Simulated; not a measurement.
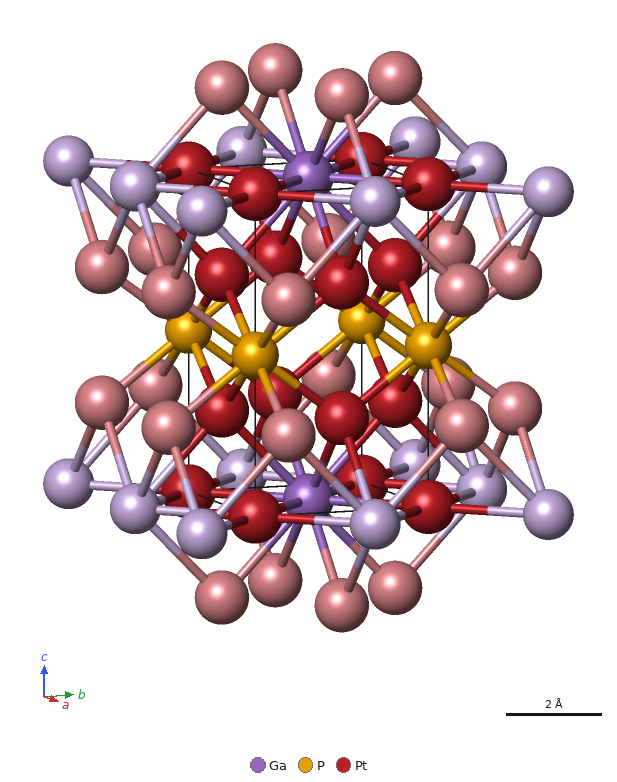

*The input geometry (ball-and-stick view of the cell of the calculation, seen slightly off an axis; neighbours outside the cell are drawn fainter). An atom can appear more than once, as a periodic image.*

# GaPt₅P: geometry relaxation (part 1 of 2)

System: GaPt₅P (P4/mmm, 7 atoms in the cell).
Method: DFT r2SCAN, scalar-relativistic, plane waves, PAW, no spin polarisation.

The structure derives from a Materials Project entry. It belongs to a series of runs on one base structure; here: the database's cell, atoms relaxed.

**What the program printed**
```
Warning: output.stress: scf.convergence.dr2_threshold = 1e-7 eV (the SCF's general default) is looser than the 7e-10 eV advised for a printed stress (1e-10 eV for each atom of the cell: 7). What an SCF threshold leaves in a stress goes as its square root, and in the free energy as the threshold itself, and one threshold admits the most on a small cell: of the crystals measured, under no hybrid functional and no lock of the moments, on runs that ended without the residual-converged pass, on stresses that held no estimate of that error, the worst erred by over 100 MPa in a component at 1e-7 eV an atom and by under 5 at 1e-10. Every solve of this run answers to scf.convergence.dr2_threshold, and the tensor of one is reported: a single SCF on the reported geometry and on this run's grids (its basis.xc_grid and basis.ecutrho_ratio typed), with scf.convergence.dr2_threshold at 7e-10 eV or tighter, prints it and tightens no other solve. Else set scf.convergence.dr2_threshold to 7e-10 eV or tighter. The threshold is an SCF's pass mark: one that does not reach it within its budget of iterations ends unconverged, or closes short of it on a stop that the run arms, and scf.convergence.dr2_threshold's page says what that costs each kind of run
Engine: dft, x86_64-unknown-linux-gnu
Pseudopotentials: kind: paw
Pseudopotential: Ga, paw, valence charge 13, recommended cutoff 500 eV (meta_gga), Ga.paw
Pseudopotential: P, paw, valence charge 5, recommended cutoff 500 eV (meta_gga), P.paw
Pseudopotential: Pt, paw, valence charge 18, recommended cutoff 500 eV (meta_gga), Pt.paw
Functional definition: r2SCAN
  parameter k0 = 0.174
  parameter k1 = 0.065
  parameter a1 = 4.9479
  exchange = r2scan_x(k0 = k0, k1 = k1, a1 = a1)
  correlation = r2scan_c
Crystal: 7 atoms, lattice volume = 105.664 Å³
Basis set: ecut = 500 eV, 2649 PW (Γ), exchange–correlation on 120×120×216 points (64 copies of the dense FFT grid, shifted against one another)
Bands: 65, of which v1, the nominal top of the filled ones, is band 54 counted from 1 (53 counted from 0)
Symmetry: 16 space group operations
Space group: P4/mmm (ITA 123), of the structure as read, at distance tolerance 4.7e-5 Å
k-points: 84 of 600
Non-local potential: Ga, projectors of the file, l = 0: 2, l = 1: 2, l = 2: 3, l = 3: 1
Non-local potential: P, projectors of the file, l = 0: 2, l = 1: 2, l = 2: 2
Non-local potential: Pt, projectors of the file, l = 0: 3, l = 1: 2, l = 2: 2, l = 3: 1
PAW form: soft (Blöchl's): semilocal exchange-correlation on the pseudo side does not see the compensation charge
PAW frozen core: Ga, regenerated for the run's functional (the file was generated under x = pbe(κ = 0.804, μ = 0.2195149727645171), c = pbe(β = 0.06672455060314922))
PAW frozen core: P, regenerated for the run's functional (the file was generated under x = pbe(κ = 0.804, μ = 0.2195149727645171), c = pbe(β = 0.06672455060314922))
PAW frozen core: Pt, regenerated for the run's functional (the file was generated under x = pbe(κ = 0.804, μ = 0.2195149727645171), c = pbe(β = 0.06672455060314922))
PAW one-centre angular grid: Ga, 590 points (default); XC on 160 Gauss nodes
PAW one-centre angular grid: P, 302 points (default); XC on 160 Gauss nodes
PAW one-centre angular grid: Pt, 590 points (default); XC on 160 Gauss nodes
Initial density: superposition of atomic densities (neutral atoms: chi_scale 0, normalization atom), corrected by the library's trained network
Initial wavefunctions: pseudopotential atomic-orbital guess
Functional: x = r2scan, c = r2scan; τ floored in thin density (d = 2e-4 eV/Å³)
SCF iter   1: F=—  HF=-67236.846877 eV  |F-HF|=—  |Δ(HF+E_count)|=         —  Δρ=1.52e-2  dr2=2.56e-1  dr2_τ=9.14e-2  ethr=1.77e-3  ⟨swp⟩=6.0  Hψ=20588  notcnv=0  defer=48
preconditioner: auto → Kerker (q_TF=auto, 2.738 Å⁻¹)  [metal: Δε(μ)=0.014 eV  Ē_g=10.816 eV  σ=0.100 eV  W_gap=0.08  n_scr=38 (ndim 8)  ℏωp=29.8 eV  f_vac=0.006  D(μ)=0.95/eV (n_scr^D=2)]
SCF iter   2: F=—  HF=-67236.855282 eV  |F-HF|=—  |Δ(HF+E_count)|=   8.41e-3  Δρ=5.94e-3  dr2=3.23e-2  dr2_τ=6.13e-3  ethr=2.37e-4  ⟨swp⟩=2.0  Hψ=9717  notcnv=0  defer=363
SCF iter   3: F=—  HF=-67236.855511 eV  |F-HF|=—  |Δ(HF+E_count)|=   2.29e-4  Δρ=2.32e-3  dr2=3.16e-3  dr2_τ=2.93e-4  ethr=2.99e-5  ⟨swp⟩=2.0  Hψ=7300  notcnv=0  defer=363
SCF iter   4: F=—  HF=-67236.856127 eV  |F-HF|=—  |Δ(HF+E_count)|=   6.16e-4  Δρ=7.32e-4  dr2=5.13e-4  dr2_τ=5.00e-5  ethr=2.93e-6  ⟨swp⟩=2.5  Hψ=7509  notcnv=0  defer=363
SCF iter   5: F=—  HF=-67236.856094 eV  |F-HF|=—  |Δ(HF+E_count)|=   3.33e-5  Δρ=2.99e-4  dr2=1.03e-4  dr2_τ=8.71e-6  ethr=4.75e-7  ⟨swp⟩=2.1  Hψ=7770  notcnv=0  defer=363
SCF iter   6: F=—  HF=-67236.856135 eV  |F-HF|=—  |Δ(HF+E_count)|=   4.07e-5  Δρ=1.39e-4  dr2=3.09e-5  dr2_τ=3.61e-6  ethr=9.57e-8  ⟨swp⟩=2.0  Hψ=7840  notcnv=0  defer=363
SCF iter   7: F=—  HF=-67236.856137 eV  |F-HF|=—  |Δ(HF+E_count)|=   2.46e-6  Δρ=3.95e-5  dr2=2.63e-6  dr2_τ=3.62e-7  ethr=2.86e-8  ⟨swp⟩=2.0  Hψ=7924  notcnv=0  defer=363
SCF iter   8: F=-67236.856137 eV  HF=-67236.856138 eV  |F-HF|=2.54e-7  |Δ(HF+E_count)|=   4.86e-7  Δρ=1.60e-5  dr2=5.24e-7  dr2_τ=2.58e-8  ethr=2.31e-9  ⟨swp⟩=15.1  Hψ=44169  notcnv=0
SCF 1 converged in 8 iterations: F = -67236.856137 eV  dr2 = 5.24e-7
  greatest PAW one-centre occupation: 1.000 electrons in one spin orbital (limit 2), on the Pt atom at site 5 (counted from 0), in its partial waves of l = 0
relax step   1: F+E_penalty+E_count = -67236.85613728 eV  Δ(F+E_penalty+E_count) = +0.000e0 eV  max|allowed force component| = 2.434e-2 eV/Å  Δτ_max = 0.0000 Å  (8 SCF iters, dr2 threshold 2.50e-6 eV, accepted)
Initial density: handed on by an earlier stage of this run
Initial wavefunctions: those handed on with the density
iter 1 solved again at ethr=3.57e-8 eV; its pass at ethr=3.10e-3 eV (dr2=3.86e-5 eV) is discarded
SCF iter   1: F=—  HF=-67236.854700 eV  |F-HF|=—  |Δ(HF+E_count)|=         —  Δρ=2.73e-4  dr2=3.47e-5  dr2_τ=3.88e-3  ethr=3.57e-8  ⟨swp⟩=2.1  Hψ=15658  notcnv=0  defer=69
preconditioner: auto → Kerker (q_TF=auto, 2.738 Å⁻¹)  [metal: Δε(μ)=0.053 eV  Ē_g=10.763 eV  σ=0.100 eV  W_gap=0.27  n_scr=38 (ndim 8)  ℏωp=29.8 eV  f_vac=0.006  D(μ)=0.89/eV (n_scr^D=2)]
SCF iter   2: F=—  HF=-67236.856224 eV  |F-HF|=—  |Δ(HF+E_count)|=   1.52e-3  Δρ=1.73e-4  dr2=1.29e-5  dr2_τ=1.86e-6  ethr=3.22e-8  ⟨swp⟩=2.3  Hψ=9692  notcnv=0  defer=69
SCF iter   3: F=—  HF=-67236.856225 eV  |F-HF|=—  |Δ(HF+E_count)|=   1.37e-6  Δρ=9.73e-5  dr2=4.25e-6  dr2_τ=5.13e-7  ethr=1.20e-8  ⟨swp⟩=2.0  Hψ=5524  notcnv=0  defer=69
SCF iter   4: F=—  HF=-67236.856226 eV  |F-HF|=—  |Δ(HF+E_count)|=   9.63e-7  Δρ=1.01e-5  dr2=1.24e-7  dr2_τ=4.97e-8  ethr=3.94e-9  ⟨swp⟩=2.0  Hψ=7465  notcnv=0  defer=69
SCF iter   5: F=-67236.856226 eV  HF=-67236.856226 eV  |F-HF|=1.31e-8  |Δ(HF+E_count)|=   2.49e-8  Δρ=4.95e-6  dr2=4.14e-8  dr2_τ=1.49e-9  ethr=9.26e-11  ⟨swp⟩=12.8  Hψ=38166  notcnv=0
SCF 2 converged in 5 iterations: F = -67236.856226 eV  dr2 = 4.14e-8
relax step   2: F+E_penalty+E_count = -67236.85622627 eV  Δ(F+E_penalty+E_count) = -8.899e-5 eV  max|allowed force component| = 4.355e-3 eV/Å  Δτ_max = 0.0022 Å  (5 SCF iters, accepted)
iter 1 solved again at ethr=3.83e-11 eV; its pass at ethr=3.10e-3 eV (dr2=4.14e-8 eV) is discarded
SCF iter   1: F=—  HF=-67236.856226 eV  |F-HF|=—  |Δ(HF+E_count)|=         —  Δρ=4.95e-6  dr2=4.14e-8  dr2_τ=1.49e-9  ethr=3.83e-11  ⟨swp⟩=1.0  Hψ=15286  notcnv=0
SCF iter   2: F=-67236.856226 eV  HF=-67236.856226 eV  |F-HF|=5.65e-9  |Δ(HF+E_count)|=  5.38e-10  Δρ=3.35e-6  dr2=2.27e-8  dr2_τ=3.70e-10  ethr=3.83e-11  ⟨swp⟩=7.0  Hψ=31174  notcnv=0
SCF 3 converged in 2 iterations: F = -67236.856226 eV  dr2 = 2.27e-8
```

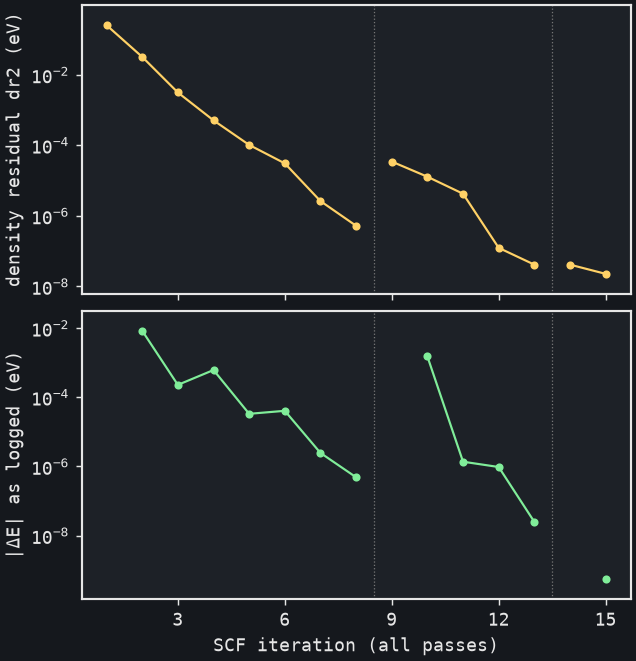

*Convergence of the self-consistent field: density residual dr2 and size of the energy change against the SCF iteration. Dotted lines part the SCF passes that the log prints in full.*

```
SCF converged after 2 iterations
Free energy (F): -67236.856226 eV
Harris-Foulkes:  -67236.856226 eV  (|F-HF|=5.65e-9)
Internal energy: -67236.851777 eV  (E = F + TS)
E sigma→0 (E₀):  -67236.854002 eV
Entropy (-TS):   -0.004449 eV (-0.636 meV/atom)
Fermi energy:    20.144180 eV
--- Per-component energies (eV) ---
  E_band       = -894.705859
  E_kinetic    = 3387.533831
  E_local      = -10214.559655  (includes V_loc(G=0)·N_el)
  E_nonlocal   = 1470.453843
  E_hartree    = 4048.330859
  E_xc         = -1375.701759
  E_vxc        = -1820.331894  (∫ρ·V_xc dr)
  E_paw        = -49984.017993  (= ΣΔE_a)
  E_vpaw       = -1929.587744  (= ΣTr[D̂ρ^β])
  E_aug_tail   = 0.000735  (compensation charges beyond the density's cutoff)
  E_vtau       = 115.125577  (kinetic-family band-sum trace: ∫τ·v_τ [+ j·A + Jᵃ·Aᵃ] dr)
  E_ewald      = -14566.990255
  E_core_change = -1.901384  (= ΣΔE_core)
  E_smearing   = -0.004449  (= −TS)
  E_closure    = -0.000000  (closes the sum)
  Σ components = -67236.856226   (vs F -67236.856226, Δ=0.00e0)
--- Forces (eV/Å), atoms counted from 1 ---
  atom   1  Ga     0.00000000    -0.00000000    -0.00000000
  atom   2  P     -0.00000000     0.00000000     0.00000000
  atom   3  Pt    -0.00000000     0.00000000    -0.00435513
  atom   4  Pt     0.00000000     0.00000000     0.00435513
  atom   5  Pt    -0.00000000     0.00000000    -0.00435513
  atom   6  Pt     0.00000000     0.00000000     0.00435513
  atom   7  Pt     0.00000000    -0.00000000    -0.00000000
  max |Σ_I F_I| component: 1.39e-17 eV/Å
--- Stress (GPa, compression-positive) ---
       -0.532931      -0.000000      -0.000000
       -0.000000      -0.532931       0.000000
       -0.000000       0.000000      -0.207653
  P = ⅓ Tr σ = -0.4245 GPa (-4.245 kbar)
--- Band table (eV; the first three rows and the last of 84) ---
  k-point 0: bands = ["-80.7645", "-80.7606", "-80.7381", "-80.7345", "-80.3382", "-34.6192", "-34.6192", "-34.6000", "-34.6000", "-34.4703", "-34.4121", "-34.4096", "-34.3237", "-34.2241", "-34.2241", "-34.2165", "-34.2165", "-33.9981", "-33.9728", "-33.9728", "4.2620", "4.2656", "4.2774", "4.2813", "4.2813", "5.6124", "10.0342", "10.4611", "12.7718", "12.7718", "13.4910", "13.5204", "13.6965", "14.0783", "14.1510", "14.2814", "14.5658", "14.5658", "16.6123", "16.6123", "17.1943", "17.2818", "17.3002", "17.4772", "17.7460", "17.7460", "18.5817", "18.5905", "18.6380", "18.6380", "18.7759", "19.1450", "19.1450", "20.2235", "20.2680", "21.9064", "22.0942", "24.5559", "24.5559", "24.8773", "25.2160", "25.6504", "25.6504", "28.0510", "28.3403"]
  k-point 1: bands = ["-80.7644", "-80.7607", "-80.7381", "-80.7345", "-80.3382", "-34.6179", "-34.6179", "-34.6013", "-34.6013", "-34.4787", "-34.4118", "-34.3996", "-34.3241", "-34.2240", "-34.2240", "-34.2166", "-34.2166", "-33.9998", "-33.9727", "-33.9727", "4.2623", "4.2656", "4.2774", "4.2812", "4.2812", "5.6456", "9.6945", "10.7266", "12.7395", "12.7395", "13.3599", "13.6644", "13.7197", "14.1205", "14.1780", "14.3984", "14.7010", "14.7010", "16.6428", "16.6428", "16.9631", "16.9880", "17.2051", "17.4680", "17.4680", "17.7237", "18.2039", "18.2039", "18.5549", "18.6612", "19.1188", "19.8939", "19.8939", "20.2238", "20.2676", "21.3499", "22.4569", "24.0820", "24.0820", "24.8832", "24.9998", "26.0570", "26.0570", "27.9120", "28.2888"]
```

Cost: the r2SCAN relaxation behind this (7 atoms in its input) took 51 s on 2 threads of virtual AMD Turin (Zen 5), with a peak memory of 1.2 GiB. The command was `dft run input.yaml --threads 2 --pin off --max-ram 5120MiB --backend cpu --events-out ev --progress --plain --runs-dir out`. The host was shared with other jobs. The program was a development build.
